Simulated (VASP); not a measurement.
**Run report: CsRe, geometry relaxation (part 1 of 2)**

System: CsRe (2 atoms in the cell).
Method: Kohn-Sham DFT of a periodic cell, PBEsol, VASP PAW PBE potentials, recommended, no spin polarisation (VASP 6.6.1).

The structure was made by swapping elements on the sites of another compound; it need not be a known phase. Some settings of this run were made unusual or wrong on purpose.

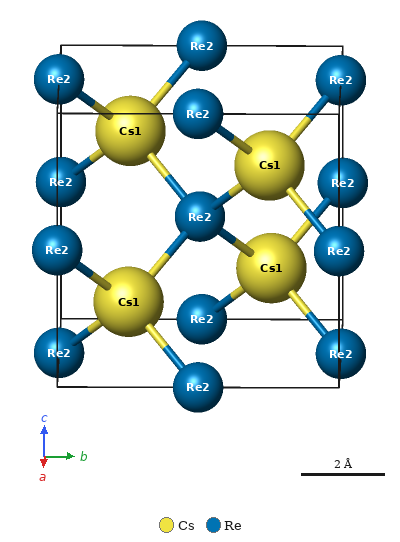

Figure 1. The starting structure (ball-and-stick view of the cell 4 times as large as that of the calculation, set on its symmetry axes, seen at an oblique angle; atoms are numbered from 1 in the order of the input). Near neighbours in the crystal (not all of them lie inside the picture): Cs has 4 Re at 2.96 Å; Re has 4 Cs at 2.96 Å.

INCAR:
```
PREC = Accurate
ENCUT = 600
EDIFF = 1E-7
ISMEAR = -1
SIGMA = 0.05
LREAL = False
LASPH = True
NELM = 70
ALGO = Fast
ISIF = 3
LWAVE = False
LCHARG = False
GGA = PS
IBRION = 2
NSW = 30
EDIFFG = -0.01
PSTRESS = 0
```

KPOINTS:
```
regular mesh
0
Gamma
  1 1 1
```

POSCAR:
```
CsRe
1.0
    0.0000000000      3.4223023900      3.4223023900
    3.4223023900      0.0000000000      3.4223023900
    3.4223023900      3.4223023900      0.0000000000
Cs Re
1 1
Direct
    0.2500000000      0.2500000000      0.2500000000
    0.5000000000      0.5000000000      0.5000000000
```

Run on 1 thread of Intel Xeon (Sapphire Rapids), 360 GiB of memory available, shared host.

Launch command:
```bash
cat potpaw_PBE.64/Cs_sv/POTCAR potpaw_PBE.64/Re/POTCAR > POTCAR
mpirun -np 1 vasp_std > vasp.out
```

OSZICAR:
```
N       E                     dE             d eps       ncg     rms          rms(c)
DAV:   1     0.779184659201E+02    0.77918E+02   -0.74946E+03    40   0.132E+03
DAV:   2    -0.255888991398E+01   -0.80477E+02   -0.73181E+02    48   0.171E+02
DAV:   3    -0.633351900611E+01   -0.37746E+01   -0.36756E+01    40   0.551E+01
DAV:   4    -0.641073666588E+01   -0.77218E-01   -0.68673E-01    48   0.530E+00
DAV:   5    -0.641717695462E+01   -0.64403E-02   -0.61672E-02    32   0.995E-01    0.903E+00
RMM:   6    -0.627545295627E+01    0.14172E+00   -0.11517E-01    26   0.682E+00    0.464E+00
RMM:   7    -0.624732600051E+01    0.28127E-01   -0.25207E-01    32   0.721E+00    0.505E-01
RMM:   8    -0.625604310678E+01   -0.87171E-02   -0.97680E-02    33   0.156E+00    0.309E-01
RMM:   9    -0.625379512881E+01    0.22480E-02   -0.56548E-03    32   0.134E+00    0.317E-01
RMM:  10    -0.625301661373E+01    0.77852E-03   -0.73191E-03    31   0.944E-01    0.130E-01
RMM:  11    -0.625284463929E+01    0.17197E-03   -0.23554E-03    31   0.808E-01    0.175E-02
RMM:  12    -0.625316311449E+01   -0.31848E-03   -0.31608E-03    34   0.186E-01    0.390E-02
RMM:  13    -0.625313440665E+01    0.28708E-04   -0.30238E-04    27   0.162E-01    0.317E-02
RMM:  14    -0.625310763167E+01    0.26775E-04   -0.70627E-05    30   0.123E-01    0.243E-02
RMM:  15    -0.625309536665E+01    0.12265E-04   -0.15241E-04    35   0.156E-01    0.658E-03
RMM:  16    -0.625309968320E+01   -0.43166E-05   -0.26576E-05    22   0.408E-02    0.880E-03
RMM:  17    -0.625309860339E+01    0.10798E-05   -0.86400E-06    24   0.782E-02    0.968E-03
RMM:  18    -0.625309957346E+01   -0.97006E-06   -0.14581E-05    25   0.451E-02    0.877E-03
RMM:  19    -0.625309990403E+01   -0.33057E-06   -0.56093E-06    30   0.380E-02    0.190E-03
RMM:  20    -0.625310003083E+01   -0.12680E-06   -0.18127E-06    27   0.156E-02    0.145E-03
RMM:  21    -0.625310000454E+01    0.26283E-07    0.49126E-08    14   0.192E-02
   1 F= -.62531000E+01 E0= -.61576229E+01  d E =-.625310E+01
       N       E                     dE             d eps       ncg     rms          rms(c)
DAV:   1    -0.880335293925E+01   -0.25503E+01   -0.68894E+01    36   0.239E+02    0.836E+00
RMM:   2    -0.668372620222E+01    0.21196E+01   -0.19094E+00    27   0.342E+01    0.428E+00
RMM:   3    -0.667693641361E+01    0.67898E-02   -0.11612E+01    32   0.405E+01    0.471E+00
RMM:   4    -0.658773389235E+01    0.89203E-01   -0.84618E-01    34   0.682E+00    0.293E+00
RMM:   5    -0.647978904541E+01    0.10794E+00   -0.77847E-02    27   0.729E+00    0.132E+00
RMM:   6    -0.645911447591E+01    0.20675E-01   -0.19614E-01    35   0.428E+00    0.790E-01
RMM:   7    -0.646157061743E+01   -0.24561E-02   -0.17262E-01    32   0.504E+00    0.225E-01
RMM:   8    -0.646050897954E+01    0.10616E-02   -0.24989E-02    35   0.145E+00    0.278E-01
RMM:   9    -0.645759198987E+01    0.29170E-02   -0.31855E-03    27   0.161E+00    0.233E-01
RMM:  10    -0.645831818807E+01   -0.72620E-03   -0.14554E-02    34   0.102E+00    0.118E-01
RMM:  11    -0.645805605986E+01    0.26213E-03   -0.63965E-04    28   0.731E-01    0.324E-02
RMM:  12    -0.645816903965E+01   -0.11298E-03   -0.12400E-03    36   0.171E-01    0.492E-02
RMM:  13    -0.645817583710E+01   -0.67974E-05   -0.19117E-04    30   0.138E-01    0.319E-02
RMM:  14    -0.645818416319E+01   -0.83261E-05   -0.77725E-05    26   0.487E-02    0.281E-02
RMM:  15    -0.645818633752E+01   -0.21743E-05   -0.21058E-05    27   0.212E-02    0.310E-02
RMM:  16    -0.645819422934E+01   -0.78918E-05   -0.88752E-05    36   0.121E-01    0.218E-02
RMM:  17    -0.645818630027E+01    0.79291E-05   -0.21538E-05    27   0.675E-02    0.128E-02
RMM:  18    -0.645818603736E+01    0.26291E-06   -0.12717E-05    27   0.325E-02    0.148E-02
RMM:  19    -0.645818627139E+01   -0.23402E-06   -0.17248E-06    27   0.137E-02    0.936E-03
RMM:  20    -0.645818630397E+01   -0.32588E-07    0.55381E-08    14   0.193E-02
   2 F= -.64581863E+01 E0= -.63626955E+01  d E =-.205086E+00
       N       E                     dE             d eps       ncg     rms          rms(c)
DAV:   1    -0.661979173162E+01   -0.16161E+00   -0.52833E+00    36   0.752E+01    0.250E+00
RMM:   2    -0.647334916532E+01    0.14644E+00   -0.13864E-01    27   0.932E+00    0.901E-01
RMM:   3    -0.647198639614E+01    0.13628E-02   -0.70242E-01    32   0.910E+00    0.104E+00
RMM:   4    -0.646227828610E+01    0.97081E-02   -0.14611E-02    29   0.318E+00    0.312E-01
RMM:   5    -0.646278720149E+01   -0.50892E-03   -0.36702E-02    34   0.140E+00    0.136E-01
RMM:   6    -0.646306272557E+01   -0.27552E-03   -0.45075E-03    35   0.644E-01    0.516E-02
RMM:   7    -0.646315100534E+01   -0.88280E-04   -0.64544E-04    36   0.166E-01    0.238E-02
RMM:   8    -0.646313741975E+01    0.13586E-04   -0.11843E-04    30   0.195E-01    0.122E-02
RMM:   9    -0.646314161313E+01   -0.41934E-05   -0.93145E-05    34   0.903E-02    0.358E-03
RMM:  10    -0.646314779543E+01   -0.61823E-05   -0.56799E-05    29   0.458E-02    0.521E-03
RMM:  11    -0.646314792174E+01   -0.12630E-06   -0.11751E-05    28   0.330E-02    0.535E-03
RMM:  12    -0.646314842257E+01   -0.50083E-06   -0.48140E-06    35   0.246E-02    0.513E-03
RMM:  13    -0.646314847698E+01   -0.54410E-07   -0.38529E-07    18   0.671E-03
   3 F= -.64631485E+01 E0= -.63676080E+01  d E =-.210048E+00
       N       E                     dE             d eps       ncg     rms          rms(c)
DAV:   1    -0.647089824868E+01   -0.77498E-02   -0.26715E-01    36   0.179E+01    0.600E-01
RMM:   2    -0.646377631018E+01    0.71219E-02   -0.67752E-03    27   0.209E+00    0.194E-01
RMM:   3    -0.646367602900E+01    0.10028E-03   -0.31548E-02    32   0.185E+00    0.216E-01
RMM:   4    -0.646333079118E+01    0.34524E-03   -0.68046E-04    29   0.743E-01    0.563E-02
RMM:   5    -0.646336216446E+01   -0.31373E-04   -0.15197E-03    34   0.301E-01    0.121E-02
RMM:   6    -0.646338151650E+01   -0.19352E-04   -0.17038E-04    35   0.845E-02    0.106E-02
RMM:   7    -0.646338640712E+01   -0.48906E-05   -0.41159E-05    36   0.389E-02    0.463E-03
RMM:   8    -0.646338765056E+01   -0.12434E-05   -0.84478E-06    25   0.225E-02    0.167E-03
RMM:   9    -0.646338770770E+01   -0.57140E-07   -0.28255E-06    24   0.144E-02    0.280E-03
RMM:  10    -0.646338763760E+01    0.70102E-07   -0.71721E-08    15   0.191E-02
   4 F= -.64633876E+01 E0= -.63678642E+01  d E =-.210288E+00
```

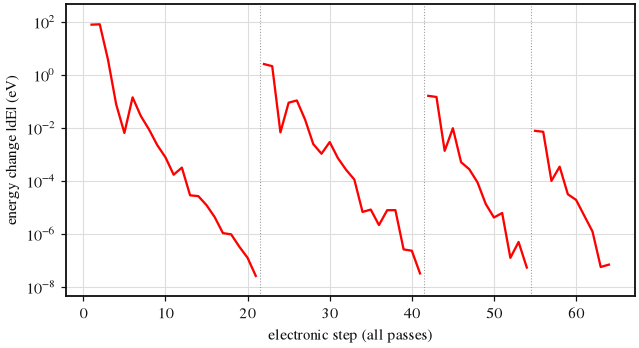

Figure 2. Convergence of the self-consistent field: energy change |dE| against the electronic step. Each stretch between dotted lines is the SCF of one geometry step of a relaxation. The 4 ionic steps take 10 to 21 electronic steps each. The density is held fixed in the first few steps, and dE rises again when its update begins.

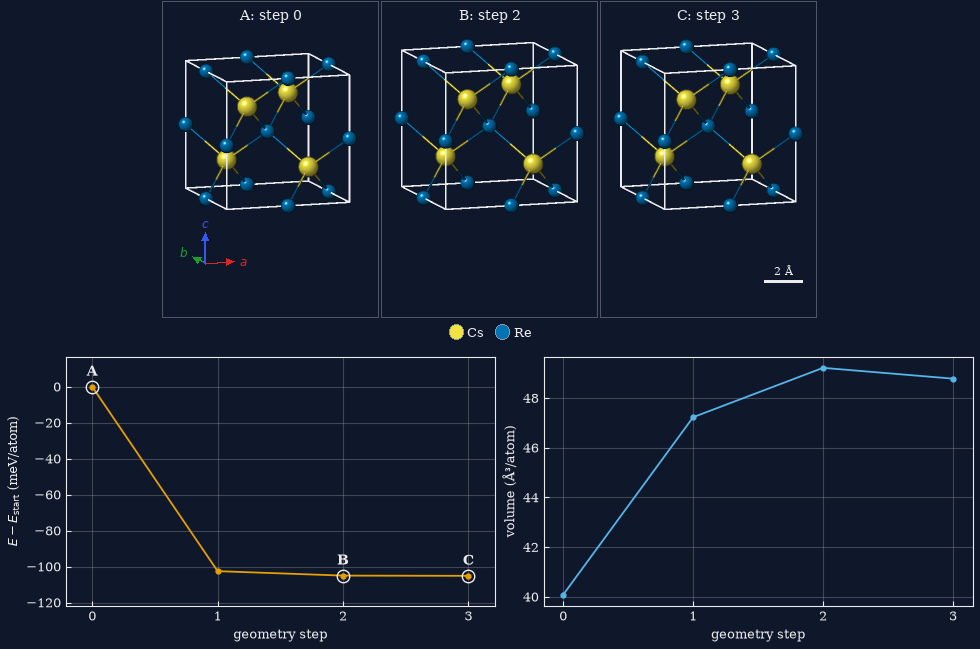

Figure 3. Frames of the relaxation (ball-and-stick view of the cell 4 times as large as that of the calculation, set on its symmetry axes, seen slightly off an axis) above the curves, on which the letters mark them (steps are counted from 0).

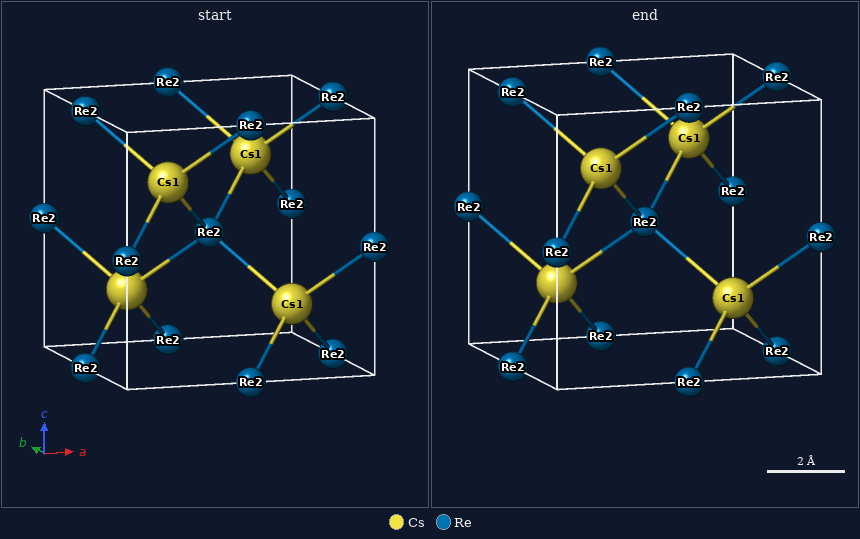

Figure 4. Before (left) and after (right) the relaxation, at one scale (ball-and-stick view of the cell 4 times as large as that of the calculation, set on its symmetry axes, seen slightly off an axis). No atom moves by more than 0.005 Å relative to the cell. The volume changes by +21.7 %, with a = b = c 6.845 → 7.308 Å (+6.8 %). Distances before and after: Cs1–Re2 2.964 → 3.164 Å. The space group stays F-43m (No. 216). After 3 geometry steps the energy has fallen by 105 meV per atom. All forces vanish by symmetry, so only the cell relaxes. (Atoms are counted from 1 in the order of the input.)

Parts of OUTCAR:
```
PREC = Accurate
   ENCUT = 600
   EDIFF = 1E-7
   ISMEAR = -1
   LREAL = False
   LASPH = True
   NELM = 70
   ISIF = 3
   GGA = PS
   IBRION = 2
   NSW = 30
   EDIFFG = -0.01
   PSTRESS = 0

 ion  position               nearest neighbor table
   1  0.250  0.250  0.250-   2 2.96   2 2.96   2 2.96   2 2.96
   2  0.500  0.500  0.500-   1 2.96   1 2.96   1 2.96   1 2.96

  LATTYP: Found a face centered cubic cell.
 ALAT       =     6.8446047800

  Lattice vectors:

 A1 = (   0.0000000000,   3.4223023900,   3.4223023900)
 A2 = (   3.4223023900,   0.0000000000,   3.4223023900)
 A3 = (   3.4223023900,   3.4223023900,   0.0000000000)

Analysis of symmetry for initial positions (statically):
=====================================================================
 Subroutine PRICEL returns:
 Original cell was already a primitive cell.

 Routine SETGRP: Setting up the symmetry group for a
 face centered cubic supercell.

 Subroutine GETGRP returns: Found 24 space group operations
 (whereof 24 operations were pure point group operations)
 out of a pool of 48 trial point group operations.

The static configuration has the point symmetry T_d .

Analysis of symmetry for dynamics (positions and initial velocities):
=====================================================================
 Subroutine PRICEL returns:
 Original cell was already a primitive cell.

 Routine SETGRP: Setting up the symmetry group for a
 face centered cubic supercell.

 Subroutine GETGRP returns: Found 24 space group operations
 (whereof 24 operations were pure point group operations)
 out of a pool of 48 trial point group operations.

The dynamic configuration has the point symmetry T_d .

 Subroutine INISYM returns: Found 24 space group operations
 (whereof 24 operations are pure point group operations),
 and found     1 'primitive' translations

----------------------------------------------------------------------------------------

                                     Primitive cell

  volume of cell :      80.1651

  direct lattice vectors                    reciprocal lattice vectors
     0.000000000  3.422302390  3.422302390    -0.146100474  0.146100474  0.146100474
     3.422302390  0.000000000  3.422302390     0.146100474 -0.146100474  0.146100474
     3.422302390  3.422302390  0.000000000     0.146100474  0.146100474 -0.146100474

  length of vectors
     4.839866454  4.839866454  4.839866454     0.253053443  0.253053443  0.253053443

  position of ions in fractional coordinates (direct lattice)
     0.250000000  0.250000000  0.250000000
     0.500000000  0.500000000  0.500000000

  ion indices of the primitive-cell ions
   primitive index   ion index
                 1           1
                 2           2

----------------------------------------------------------------------------------------

 KPOINTS: regular mesh

Automatic generation of k-mesh.
 Grid dimensions read from file:
 generate k-points for:    1    1    1

 Generating k-lattice:

  Cartesian coordinates                     Fractional coordinates (reciprocal lattice)
    -0.146100474  0.146100474  0.146100474     1.000000000  0.000000000  0.000000000
     0.146100474 -0.146100474  0.146100474     0.000000000  1.000000000  0.000000000
     0.146100474  0.146100474 -0.146100474     0.000000000  0.000000000  1.000000000

  Length of vectors
     0.253053443  0.253053443  0.253053443

  Shift w.r.t. Gamma in fractional coordinates (k-lattice)
     0.000000000  0.000000000  0.000000000

 Subroutine IBZKPT returns following result:
 ===========================================

 Found      1 irreducible k-points:

 Following reciprocal coordinates:
            Coordinates               Weight
  0.000000  0.000000  0.000000      1.000000
```

The PBEsol cell relaxation behind this (2 atoms in its input) took 39 s of wall time on one MPI rank of Intel Xeon Platinum 8488C (Sapphire Rapids). The machine was shared, so the time is rough.
